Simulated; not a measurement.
# Al6O7: geometry relaxation (part 1 of 3)

Al6O7 (slab, 13 atoms in the cell), computed with DFT LDA, scalar-relativistic, plane waves, PAW, spin-polarised.

The structure derives from an entry of the Crystallography Open Database. The input holds or restrains some coordinates. Forces given for the steps count only the free coordinates.

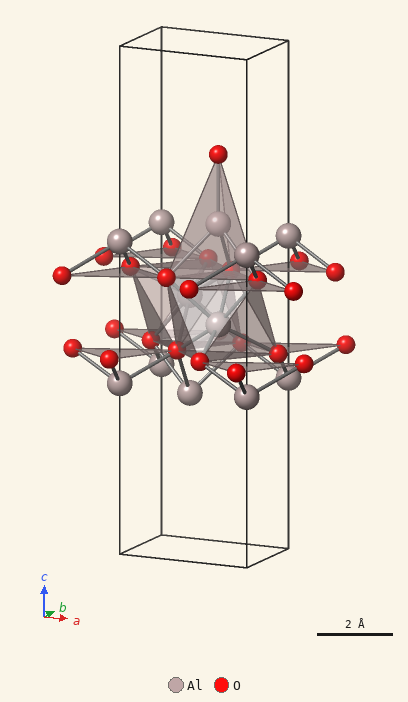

Fig. 1: The input geometry (polyhedral view of the cell of the calculation, with the vacuum cut short, seen slightly off an axis; polyhedra are completed across the faces of the cell). An atom can appear more than once, as a periodic image.

### Summary

| quantity | value |
| --- | --- |
| outcome | converged under the restraints of the input |
| electrons treated | 60 |
| free energy | −6973.2632 eV |
| work function, top face | 8.00 eV |
| work function, bottom face | 5.06 eV |
| Fermi energy | −1.864 eV |
| gap on the k-point mesh | 0.12 eV |
| net moment of the cell | 0.00 μB |
| integrated absolute moment | 0.00 μB |
| final volume | 460.57 Å³ |
| work function (upper face) | 8.00 eV |
| largest force (length of the vector) at the end, held atoms and coordinates included | 0.906 eV/Å |
| hardware | 2 threads of Intel Xeon @ 2.50GHz (Skylake/Cascade Lake), 189 GiB of memory available, shared host |
| wall time | 16 min (CPU time 19 min) |
| peak memory | 0.76 GiB |

### Notes

The program warns: some starting moments were not kept; the exchange-correlation potential is rough where the density is thin.

### Input file
```yaml
crystal:
  lattice:
    - [4.7291887846, 0.0, 0.0]
    - [-2.3645943923, 4.0955976268, 0.0]
    - [0.0, 0.0, 23.7791355199]
  atoms:
    - { symbol: Al, position: [0.3333333333, 0.6666666667, 0.3574562243] }
    - { symbol: Al, position: [0.0, 0.0, 0.3777221922] }
    - { symbol: O, position: [0.3333333333, 0.3608066534, 0.4127677674] }
    - { symbol: O, position: [0.6391933466, 0.9725266799, 0.4127677674] }
    - { symbol: O, position: [0.0274733201, 0.6666666667, 0.4127677674] }
    - { symbol: Al, position: [0.6666666667, 0.3333333333, 0.4478133426] }
    - { symbol: Al, position: [0.3333333333, 0.6666666667, 0.4687882014] }
    - { symbol: O, position: [0.6645214553, 0.6396109391, 0.5030030955] }
    - { symbol: O, position: [0.3603890609, 0.0249105162, 0.5030030955] }
    - { symbol: O, position: [0.9750894838, 0.3354785447, 0.5030030955] }
    - { symbol: Al, position: [0.0, 0.0, 0.5393094868] }
    - { symbol: Al, position: [0.6666666667, 0.3333333333, 0.5623206459] }
    - { symbol: O, position: [0.6666666667, 0.3333333333, 0.641381552], spin: 2.0 }
basis:
  ecutwfc: 420
kpoints:
  mp_grid: { grid: [6, 6, 1] }
hamiltonian:
  xc: lda
scf:
  occupations: { method: gaussian, width: 0.05 }
output:
  forces: true
  eigenvalues: true
  populations: true
  write_density: true
  write_potential: true
  elf: true
  volumetric_format: npy
magnetization:
  spin_polarized: true
relax:
  adjacent_minimum: "off"
  f_tol: 0.03
  max_steps: 70
  constraints: [{ sites: [0, 1, 2, 3, 4, 5] }]
efield:
  axis: 3
  dipole_correction: true
```

Launched with:
```bash
dft run input.yaml --threads 2 --pin off --max-ram 5120MiB --backend cpu --events-out ev --progress --plain --runs-dir out
```

### The program's output
```
Engine: dft, x86_64-unknown-linux-gnu
Pseudopotentials: kind: paw
Pseudopotential: Al, paw, valence charge 3, recommended cutoff 420 eV (normal), Al.paw
Pseudopotential: O, paw, valence charge 6, recommended cutoff 420 eV (normal), O.paw
Functional definition: SPW92
  exchange = slater_x
  correlation = pw_c
Crystal: 13 atoms, lattice volume = 460.575 Å³
Basis set: ecut = 420 eV, 8989 PW (Γ)
Bands: 44, of which v1, the nominal top of the filled ones, is band 30 counted from 1 (29 counted from 0)
Symmetry: 3 space group operations
k-points: 8 of 36 (time reversal used)
Non-local potential: Al, projectors of the file, l = 0: 2, l = 1: 2, l = 2: 1
Non-local potential: O, projectors of the file, l = 0: 2, l = 1: 2, l = 2: 1
PAW form: soft (Blöchl's): semilocal exchange-correlation on the pseudo side does not see the compensation charge
PAW frozen core: Al, regenerated for the run's functional, and the local potential with it (the file was generated under x = pbe(κ = 0.804, μ = 0.2195149727645171), c = pbe(β = 0.06672455060314922))
PAW frozen core: O, regenerated for the run's functional, and the local potential with it (the file was generated under x = pbe(κ = 0.804, μ = 0.2195149727645171), c = pbe(β = 0.06672455060314922))
PAW one-centre angular grid: Al, 110 points (default); XC on 64 Gauss nodes
PAW one-centre angular grid: O, 110 points (default); XC on 64 Gauss nodes
Initial density: superposition of atomic densities (neutral atoms: chi_scale 0, normalization atom)
Starting moments: Σ|m| = 2 μB on 1 of 13 sites
Initial wavefunctions: pseudopotential atomic-orbital guess
Functional: x = slater, c = lda
SCF iter   1: F=—  HF=-6982.679359 eV  |F-HF|=—  |Δ(HF+E_count)|=         —  Δρ=5.85e-2 (↑3.89e-2 ↓5.85e-2)  dr2=5.24e1  dr2_m=2.52e0  M=0.082 μB ∫|m|=0.443 μB  β_m=0.30  ethr=3.10e-3  p=-0.000 e·Å  D=-3.37e-7 V/Å  ΔV_dip=0.00 eV  dr2_dipole=8.81e0  V_vac-E_F(+/−)=6.91/6.91 eV  ⟨swp⟩=10.3  Hψ=4242  notcnv=0  defer=30
efield: sawtooth ramp at fractional position 0.9494 (placed from the atoms, in the widest stretch of the axis that holds none; the zero of the levels goes with the place), width 0.1000; the density the first Hamiltonian is built on has a dipole p = -0.000 e·Å; the dipole correction subtracts the counter field D = -3.37e-7 V/Å, which shifts the + side's vacuum level by +0.00 eV against the − side's; the planar-averaged density in the ramp window peaks in size at 2.7e-6 e/Å³
preconditioner: auto → Resta (q_TF=auto, 1.943 Å⁻¹)  ε∞=1.8  [insulator: Δε(μ)=0.185 eV  Ē_g=12.871 eV  σ=0.050 eV  W_gap=0.73  n_scr=68 (ndim 8)  ℏωp=11.9 eV  f_vac=0.600  D(μ)=2.35/eV (n_scr^D=6)  ε∞_Penn≈1.8  vacuum switching on, ρ_ref=1.2e-2 e/Å³]
spin=Collinear: Resta preconditioning applied to the charge; magnetization (m = ρ↑ − ρ↓) channel mixes plain (no charge-response kernel on spin).
SCF iter   2: F=—  HF=-6994.124994 eV  |F-HF|=—  |Δ(HF+E_count)|=    1.14e1  Δρ=8.27e-2 (↑8.27e-2 ↓4.89e-2)  dr2=6.40e2  dr2_m=1.44e0  M=0.295 μB ∫|m|=0.565 μB  β_m=0.30  ethr=3.10e-3  p=-1.174 e·Å  D=-4.61e-1 V/Å  ΔV_dip=10.96 eV  dr2_dipole=2.88e2  V_vac-E_F(+/−)=11.10/0.13 eV  ⟨swp⟩=6.9  Hψ=2157  notcnv=0  defer=131  κ⁻¹=1.0e0(r=1)
preconditioner: auto → LDOS  [metal: Δε(μ)=0.035 eV  Ē_g=11.555 eV  σ=0.050 eV  W_gap=0.38  n_scr=68 (ndim 8)  ℏωp=12.0 eV  f_vac=0.605  D(μ)=6.89/eV (n_scr^D=42)]
spin=Collinear: LDOS preconditioning applied to the charge; magnetization (m = ρ↑ − ρ↓) channel mixes plain (no charge-response kernel on spin).
SCF iter   3: F=—  HF=-6975.564596 eV  |F-HF|=—  |Δ(HF+E_count)|=    1.86e1  Δρ=3.09e-2 (↑2.05e-2 ↓3.09e-2)  dr2=1.50e1  dr2_m=6.04e-1  M=0.210 μB ∫|m|=0.429 μB  β_m=0.30  ethr=3.10e-3  p=-0.181 e·Å  D=-7.12e-2 V/Å  ΔV_dip=1.69 eV  dr2_dipole=5.46e-1  V_vac-E_F(+/−)=7.63/5.93 eV  ⟨swp⟩=4.7  Hψ=1865  notcnv=0  defer=144  κ⁻¹=1.3e-3(r=2)
SCF iter   4: F=—  HF=-6972.877383 eV  |F-HF|=—  |Δ(HF+E_count)|=    2.69e0  Δρ=1.40e-2 (↑9.56e-3 ↓1.40e-2)  dr2=4.63e0  dr2_m=1.78e-1  M=0.333 μB ∫|m|=0.514 μB  β_m=0.30  ethr=3.10e-3  p=-0.310 e·Å  D=-1.22e-1 V/Å  ΔV_dip=2.89 eV  dr2_dipole=1.71e-1  V_vac-E_F(+/−)=8.05/5.16 eV  ⟨swp⟩=2.9  Hψ=1454  notcnv=0  defer=139  κ⁻¹=3.4e-4(r=3)
SCF iter   5: F=—  HF=-6972.302766 eV  |F-HF|=—  |Δ(HF+E_count)|=   5.75e-1  Δρ=1.05e-2 (↑5.10e-3 ↓1.05e-2)  dr2=1.66e0  dr2_m=7.76e-2  M=0.545 μB ∫|m|=0.663 μB  β_m=0.30  ethr=3.10e-3  p=-0.332 e·Å  D=-1.30e-1 V/Å  ΔV_dip=3.10 eV  dr2_dipole=1.31e-1  V_vac-E_F(+/−)=8.16/5.06 eV  ⟨swp⟩=3.2  Hψ=1171  notcnv=0  defer=138  κ⁻¹=3.6e-5(r=4)
SCF iter   6: F=—  HF=-6972.106543 eV  |F-HF|=—  |Δ(HF+E_count)|=   1.96e-1  Δρ=5.80e-3 (↑3.81e-3 ↓5.80e-3)  dr2=4.31e-1  dr2_m=2.39e-2  M=0.659 μB ∫|m|=0.757 μB  β_m=0.30  ethr=2.76e-3  p=-0.356 e·Å  D=-1.40e-1 V/Å  ΔV_dip=3.33 eV  dr2_dipole=3.70e-2  V_vac-E_F(+/−)=8.39/5.06 eV  ⟨swp⟩=2.1  Hψ=803  notcnv=0  defer=139  κ⁻¹=1.5e-5(r=5)
SCF iter   7: F=—  HF=-6972.077226 eV  |F-HF|=—  |Δ(HF+E_count)|=   2.93e-2  Δρ=3.71e-3 (↑2.53e-3 ↓3.71e-3)  dr2=1.29e-1  dr2_m=1.36e-2  M=0.597 μB ∫|m|=0.714 μB  β_m=0.30  ethr=7.18e-4  p=-0.363 e·Å  D=-1.43e-1 V/Å  ΔV_dip=3.40 eV  dr2_dipole=6.12e-6  V_vac-E_F(+/−)=8.51/5.12 eV  ⟨swp⟩=2.4  Hψ=830  notcnv=0  defer=145  κ⁻¹=2.5e-6(r=6)
SCF iter   8: F=—  HF=-6972.066927 eV  |F-HF|=—  |Δ(HF+E_count)|=   1.03e-2  Δρ=2.49e-3 (↑1.37e-3 ↓2.49e-3)  dr2=7.75e-2  dr2_m=6.81e-3  M=0.666 μB ∫|m|=0.759 μB  β_m=1.00  ethr=2.15e-4  p=-0.364 e·Å  D=-1.43e-1 V/Å  ΔV_dip=3.40 eV  dr2_dipole=1.72e-2  V_vac-E_F(+/−)=8.57/5.17 eV  ⟨swp⟩=3.9  Hψ=1134  notcnv=0  defer=145  κ⁻¹=1.2e-7(r=7)
SCF iter   9: F=—  HF=-6972.068300 eV  |F-HF|=—  |Δ(HF+E_count)|=   1.37e-3  Δρ=1.23e-3 (↑1.06e-3 ↓1.23e-3)  dr2=4.28e-2  dr2_m=3.06e-4  M=0.695 μB ∫|m|=0.783 μB  β_m=0.30  ethr=1.29e-4  p=-0.369 e·Å  D=-1.45e-1 V/Å  ΔV_dip=3.45 eV  dr2_dipole=1.14e-2  V_vac-E_F(+/−)=8.61/5.16 eV  ⟨swp⟩=2.0  Hψ=773  notcnv=0  defer=145  κ⁻¹=1.2e-7(r=8)
SCF iter  10: F=—  HF=-6972.069730 eV  |F-HF|=—  |Δ(HF+E_count)|=   1.43e-3  Δρ=8.12e-4 (↑6.93e-4 ↓8.12e-4)  dr2=6.84e-2  dr2_m=5.19e-5  M=0.668 μB ∫|m|=0.768 μB  β_m=1.00  ethr=7.13e-5  p=-0.382 e·Å  D=-1.50e-1 V/Å  ΔV_dip=3.57 eV  dr2_dipole=2.68e-2  V_vac-E_F(+/−)=8.64/5.07 eV  ⟨swp⟩=2.2  Hψ=881  notcnv=0  defer=145  κ⁻¹=1.7e-7(r=8)
SCF iter  11: F=—  HF=-6972.068819 eV  |F-HF|=—  |Δ(HF+E_count)|=   9.11e-4  Δρ=3.19e-4 (↑2.96e-4 ↓3.19e-4)  dr2=1.11e-3  dr2_m=1.66e-4  M=0.703 μB ∫|m|=0.793 μB  β_m=1.00  ethr=7.13e-5  p=-0.380 e·Å  D=-1.49e-1 V/Å  ΔV_dip=3.55 eV  dr2_dipole=1.16e-4  V_vac-E_F(+/−)=8.63/5.08 eV  ⟨swp⟩=1.2  Hψ=631  notcnv=0  defer=145  κ⁻¹=5.9e-6(r=8)
SCF iter  12: F=—  HF=-6972.069353 eV  |F-HF|=—  |Δ(HF+E_count)|=   5.34e-4  Δρ=2.75e-4 (↑1.76e-4 ↓2.75e-4)  dr2=8.80e-4  dr2_m=1.15e-4  M=0.727 μB ∫|m|=0.815 μB  β_m=1.00  ethr=1.85e-6  p=-0.380 e·Å  D=-1.49e-1 V/Å  ΔV_dip=3.55 eV  dr2_dipole=2.12e-4  V_vac-E_F(+/−)=8.62/5.07 eV  ⟨swp⟩=2.4  Hψ=971  notcnv=0  defer=145  κ⁻¹=2.9e-5(r=8)
SCF iter  13: F=—  HF=-6972.069777 eV  |F-HF|=—  |Δ(HF+E_count)|=   4.23e-4  Δρ=2.10e-4 (↑2.10e-4 ↓1.73e-4)  dr2=9.20e-5  dr2_m=1.33e-4  M=0.753 μB ∫|m|=0.839 μB  β_m=1.00  ethr=1.47e-6  p=-0.380 e·Å  D=-1.49e-1 V/Å  ΔV_dip=3.55 eV  dr2_dipole=9.85e-7  V_vac-E_F(+/−)=8.61/5.06 eV  ⟨swp⟩=2.1  Hψ=789  notcnv=0  defer=145  κ⁻¹=1.1e-5(r=8)
SCF iter  14: F=—  HF=-6972.069976 eV  |F-HF|=—  |Δ(HF+E_count)|=   1.99e-4  Δρ=3.05e-4 (↑2.14e-4 ↓3.05e-4)  dr2=2.57e-4  dr2_m=2.68e-4  M=0.784 μB ∫|m|=0.868 μB  β_m=1.00  ethr=1.53e-7  p=-0.381 e·Å  D=-1.50e-1 V/Å  ΔV_dip=3.56 eV  dr2_dipole=5.62e-5  V_vac-E_F(+/−)=8.61/5.05 eV  ⟨swp⟩=3.4  Hψ=1244  notcnv=0  defer=145  κ⁻¹=1.4e-5(r=8)
SCF iter  15: F=—  HF=-6972.070223 eV  |F-HF|=—  |Δ(HF+E_count)|=   2.47e-4  Δρ=3.39e-4 (↑2.46e-4 ↓3.39e-4)  dr2=4.47e-4  dr2_m=3.15e-4  M=0.815 μB ∫|m|=0.900 μB  β_m=1.00  ethr=1.53e-7  p=-0.381 e·Å  D=-1.50e-1 V/Å  ΔV_dip=3.56 eV  dr2_dipole=4.12e-5  V_vac-E_F(+/−)=8.61/5.05 eV  ⟨swp⟩=2.8  Hψ=1030  notcnv=0  defer=145  κ⁻¹=4.6e-6(r=8)
SCF iter  16: F=—  HF=-6972.070528 eV  |F-HF|=—  |Δ(HF+E_count)|=   3.05e-4  Δρ=3.79e-4 (↑2.59e-4 ↓3.79e-4)  dr2=8.99e-4  dr2_m=3.28e-4  M=0.846 μB ∫|m|=0.930 μB  β_m=1.00  ethr=1.53e-7  p=-0.380 e·Å  D=-1.49e-1 V/Å  ΔV_dip=3.55 eV  dr2_dipole=9.83e-5  V_vac-E_F(+/−)=8.61/5.05 eV  ⟨swp⟩=3.0  Hψ=1224  notcnv=0  defer=145  κ⁻¹=3.0e-6(r=8)
SCF iter  17: F=—  HF=-6972.070884 eV  |F-HF|=—  |Δ(HF+E_count)|=   3.56e-4  Δρ=4.38e-4 (↑2.61e-4 ↓4.38e-4)  dr2=1.95e-3  dr2_m=3.23e-4  M=0.873 μB ∫|m|=0.959 μB  β_m=1.00  ethr=1.53e-7  p=-0.380 e·Å  D=-1.49e-1 V/Å  ΔV_dip=3.55 eV  dr2_dipole=2.25e-4  V_vac-E_F(+/−)=8.61/5.05 eV  ⟨swp⟩=3.0  Hψ=1089  notcnv=0  defer=145  κ⁻¹=4.8e-7(r=8)
SCF iter  18: F=—  HF=-6972.071174 eV  |F-HF|=—  |Δ(HF+E_count)|=   2.90e-4  Δρ=4.67e-4 (↑2.43e-4 ↓4.67e-4)  dr2=3.55e-3  dr2_m=2.48e-4  M=0.894 μB ∫|m|=0.983 μB  β_m=1.00  ethr=1.53e-7  p=-0.381 e·Å  D=-1.50e-1 V/Å  ΔV_dip=3.56 eV  dr2_dipole=6.64e-4  V_vac-E_F(+/−)=8.61/5.05 eV  ⟨swp⟩=2.9  Hψ=1119  notcnv=0  defer=145  κ⁻¹=3.5e-6(r=8)
SCF iter  19: F=—  HF=-6972.071484 eV  |F-HF|=—  |Δ(HF+E_count)|=   3.10e-4  Δρ=4.85e-4 (↑2.73e-4 ↓4.85e-4)  dr2=5.12e-3  dr2_m=1.76e-4  M=0.910 μB ∫|m|=1.002 μB  β_m=1.00  ethr=1.53e-7  p=-0.380 e·Å  D=-1.49e-1 V/Å  ΔV_dip=3.55 eV  dr2_dipole=9.39e-4  V_vac-E_F(+/−)=8.61/5.05 eV  ⟨swp⟩=2.8  Hψ=1033  notcnv=0  defer=145  κ⁻¹=7.6e-5(r=8)
SCF iter  20: F=—  HF=-6972.071724 eV  |F-HF|=—  |Δ(HF+E_count)|=   2.40e-4  Δρ=4.90e-4 (↑3.09e-4 ↓4.90e-4)  dr2=6.63e-3  dr2_m=1.13e-4  M=0.921 μB ∫|m|=1.015 μB  β_m=1.20  ethr=1.53e-7  p=-0.380 e·Å  D=-1.49e-1 V/Å  ΔV_dip=3.55 eV  dr2_dipole=1.25e-3  V_vac-E_F(+/−)=8.60/5.05 eV  ⟨swp⟩=2.5  Hψ=1010  notcnv=0  defer=145
Mixer restart at iter 20: flushing history
spin-set hold released at iteration 20 (site moments' squared step at or under half its running peak, from the soft ceiling on): the magnetisation degrees of freedom join the quasi-Newton model from the next iteration; the mixer history was flushed
SCF iter  21: F=—  HF=-6972.071604 eV  |F-HF|=—  |Δ(HF+E_count)|=   1.19e-4  Δρ=3.42e-4 (↑2.69e-4 ↓3.42e-4)  dr2=4.42e-3  dr2_m=1.79e-5  M=0.930 μB ∫|m|=1.027 μB  β_m=0.63  ethr=1.53e-7  p=-0.379 e·Å  D=-1.49e-1 V/Å  ΔV_dip=3.54 eV  dr2_dipole=7.83e-4  V_vac-E_F(+/−)=8.60/5.05 eV  ⟨swp⟩=3.0  Hψ=1023  notcnv=0  defer=145
density mixer auto → msr1: a metal under ldos (density of states about μ 0.57 of a free-electron gas's, 68 screened modes)
SCF iter  22: F=—  HF=-6972.071291 eV  |F-HF|=—  |Δ(HF+E_count)|=   3.13e-4  Δρ=2.39e-4 (↑2.39e-4 ↓1.73e-4)  dr2=1.83e-4  dr2_m=1.63e-4  M=0.946 μB ∫|m|=1.050 μB  β_m=0.82  ethr=1.53e-7  p=-0.376 e·Å  D=-1.48e-1 V/Å  ΔV_dip=3.51 eV  dr2_dipole=1.14e-5  V_vac-E_F(+/−)=8.57/5.05 eV  ⟨swp⟩=3.5  Hψ=1371  notcnv=0  defer=145
SCF iter  23: F=—  HF=-6972.071491 eV  |F-HF|=—  |Δ(HF+E_count)|=   2.00e-4  Δρ=1.02e-4 (↑3.57e-5 ↓1.02e-4)  dr2=1.63e-4  dr2_m=1.30e-5  M=0.929 μB ∫|m|=1.029 μB  β_m=0.84  ethr=1.53e-7  p=-0.376 e·Å  D=-1.48e-1 V/Å  ΔV_dip=3.51 eV  dr2_dipole=5.29e-5  V_vac-E_F(+/−)=8.57/5.06 eV  ⟨swp⟩=3.0  Hψ=1337  notcnv=0  defer=145
SCF iter  24: F=—  HF=-6972.071490 eV  |F-HF|=—  |Δ(HF+E_count)|=   6.78e-7  Δρ=2.32e-5 (↑2.32e-5 ↓2.23e-5)  dr2=1.48e-5  dr2_m=1.11e-6  M=0.927 μB ∫|m|=1.025 μB  β_m=0.88  ethr=3.75e-8  p=-0.376 e·Å  D=-1.48e-1 V/Å  ΔV_dip=3.51 eV  dr2_dipole=4.83e-6  V_vac-E_F(+/−)=8.57/5.06 eV  ⟨swp⟩=31.9  Hψ=10073  notcnv=0
iter 25 did not close the SCF: its close was put off for the exchange–correlation potential of the local minority spin (scf_convergence_deferred on its scf_iter line)
SCF iter  25: F=-6972.071489 eV  HF=-6972.071493 eV  |F-HF|=4.05e-6  |Δ(HF+E_count)|=   2.23e-6  Δρ=1.76e-5 (↑1.59e-5 ↓1.76e-5)  dr2=4.69e-6  dr2_m=1.87e-7  M=0.927 μB ∫|m|=1.025 μB  β_m=0.76  ethr=2.46e-8  p=-0.376 e·Å  D=-1.48e-1 V/Å  ΔV_dip=3.51 eV  dr2_dipole=5.94e-7  V_vac-E_F(+/−)=8.57/5.06 eV  ⟨swp⟩=16.8  Hψ=6845  notcnv=0
SCF iter  26: F=-6972.071493 eV  HF=-6972.071492 eV  |F-HF|=8.83e-8  |Δ(HF+E_count)|=   1.82e-7  Δρ=4.12e-6 (↑4.12e-6 ↓3.32e-6)  dr2=1.17e-7  dr2_m=3.90e-8  M=0.928 μB ∫|m|=1.025 μB  ethr=7.81e-9  p=-0.376 e·Å  D=-1.48e-1 V/Å  ΔV_dip=3.51 eV  dr2_dipole=2.20e-10  V_vac-E_F(+/−)=8.57/5.06 eV  ⟨swp⟩=13.1  Hψ=6379  notcnv=0
SCF 1 converged in 26 iterations: F = -6972.071493 eV  dr2 = 1.17e-7
  greatest PAW one-centre occupation: 0.878 electrons in one spin orbital (limit 2), on the O atom at site 12 (counted from 0), in its partial waves of l = 0
relax step   1: F+E_penalty+E_count = -6972.07149252 eV  Δ(F+E_penalty+E_count) = +0.000e0 eV  max|allowed force component| = 5.039e0 eV/Å  Δτ_max = 0.0000 Å  (26 SCF iters, dr2 threshold 2.25e-5 eV, accepted)
Initial density: handed on by an earlier stage of this run
Starting moments: Σ|m| = 2 μB on 1 of 13 sites; this step starts from the density that it was given
Initial wavefunctions: those handed on with the density
iter 1 solved again at ethr=1.21e-3 eV; its pass at ethr=3.10e-3 eV (dr2=7.26e-1 eV) is discarded
```
